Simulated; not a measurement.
# CsAsF6: the cost of one run

Program: an electronic-structure code. PAW datasets, plane waves, zero pressure. The values are computed, spin-unpolarised, and not measurements.

## 1. The system as given

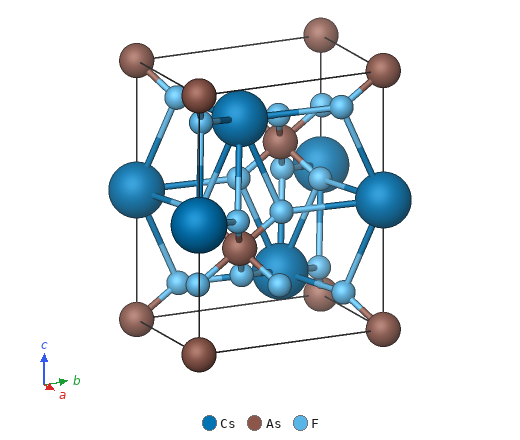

The structure, slightly off an axis: caesium blue, arsenic brown, fluorine blue. The conventional cell is drawn.

Structure file:

```cif
data_structure
_symmetry_space_group_name_H-M 'P 1'
_symmetry_Int_Tables_number 1
_cell_length_a 5.1671
_cell_length_b 5.1671
_cell_length_c 5.1671
_cell_angle_alpha 96.531
_cell_angle_beta 96.531
_cell_angle_gamma 96.531
_cell_volume 135.04
loop_
_atom_site_label
_atom_site_type_symbol
_atom_site_fract_x
_atom_site_fract_y
_atom_site_fract_z
_atom_site_occupancy
Cs1 Cs 0.50000 0.50000 0.50000 1
As1 As 0.00000 0.00000 0.00000 1
F1 F 0.18960 0.27548 0.92234 1
F2 F 0.27548 0.92234 0.18960 1
F3 F 0.07766 0.81040 0.72452 1
F4 F 0.72452 0.07766 0.81040 1
F5 F 0.81040 0.72452 0.07766 1
F6 F 0.92234 0.18960 0.27548 1
```

## 2. PBE: cell and atoms

Input file input.yaml:

```yaml
crystal:
  lattice:
    - [3.8558598264, 2.2261817087, 2.6220498946]
    - [-3.8558598264, 2.2261817087, 2.6220498946]
    - [0.0, -4.4523634175, 2.6220498946]
  atoms:
    - { symbol: Cs, position: [0.5, 0.5, 0.5] }
    - { symbol: As, position: [0.0, 0.0, 0.0] }
    - { symbol: F, position: [0.18959736, 0.2754783, 0.92234457] }
    - { symbol: F, position: [0.2754783, 0.92234457, 0.18959736] }
    - { symbol: F, position: [0.07765543, 0.81040264, 0.7245217] }
    - { symbol: F, position: [0.7245217, 0.07765543, 0.81040264] }
    - { symbol: F, position: [0.81040264, 0.7245217, 0.07765543] }
    - { symbol: F, position: [0.92234457, 0.18959736, 0.2754783] }
kpoints:
  mp_grid: { grid: [4, 4, 4] }
hamiltonian:
  xc: pbe
scf:
  occupations: { method: fermi_dirac, width: 0.02 }
relax:
  f_tol: 0.005
  cell: {}
```

Launch:

```sh
$ dft run input.yaml --threads 4 --pin off --max-ram 5529MiB --backend cpu --events-out ev --progress --plain --runs-dir out
```

What time and memory should one allow on 4 threads of Arm Neoverse V1, shared host?

About 27 s, with a peak of 0.53 GiB.
